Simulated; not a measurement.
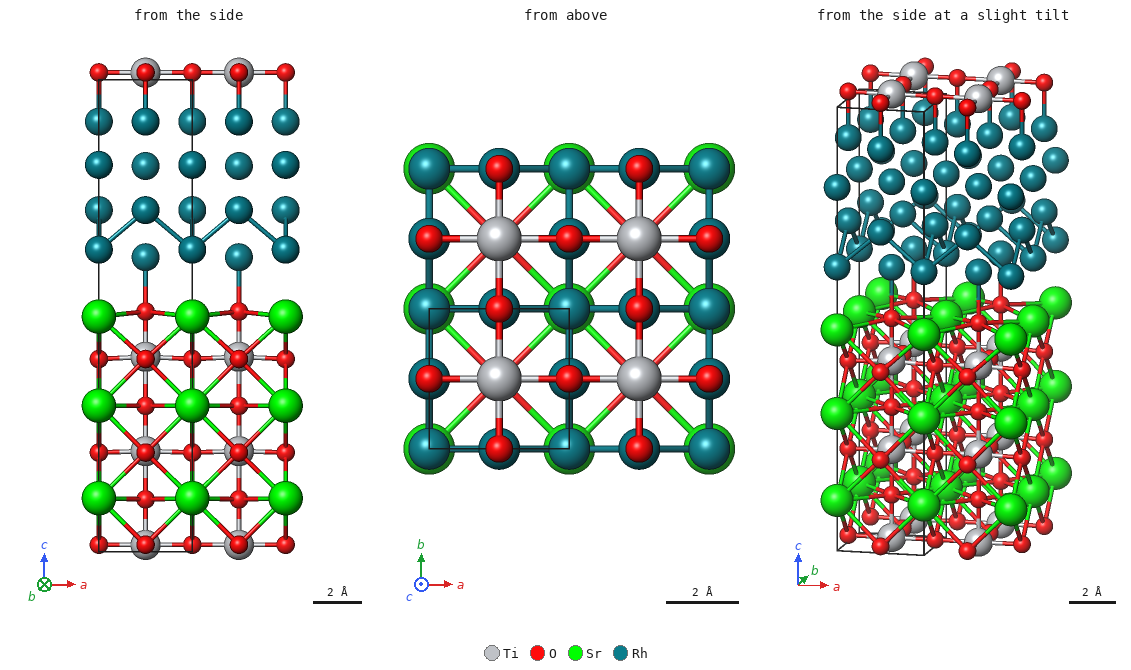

A ball-and-stick picture of a periodic stack of two materials, seen from the side, from above and from the side at a slight tilt; the box is the simulation cell in a reduced setting, and 2×2 cells are drawn in the plane (a layer on the cell's face shows at both ends).

**What does the stack consist of?**

SrTiO3 (1 0 0) (Pm-3m, 15 atoms) and Rh (1 0 0) (Fm-3m, 8 atoms).

**Give the in-plane cell and the period of the stack.**

The in-plane vectors are 3.94 and 3.94 Å long, those of SrTiO3, to which Rh is strained; the stack repeats after 19.9 Å.

The atoms and the stacking vector were relaxed with the program, DFT PBE, scalar-relativistic, plane waves, PAW, the in-plane cell held. The two parents, named as they started, are listed structures, not always the stable forms, and thin layers can change their stacking on relaxation.

Cost: the PBE cell relaxation behind this (23 atoms in its input) took 35 min of wall time on 4 threads of Arm Neoverse V1, with a peak memory of 2.2 GiB. The host was shared, so the time is rough. The program was a development build.
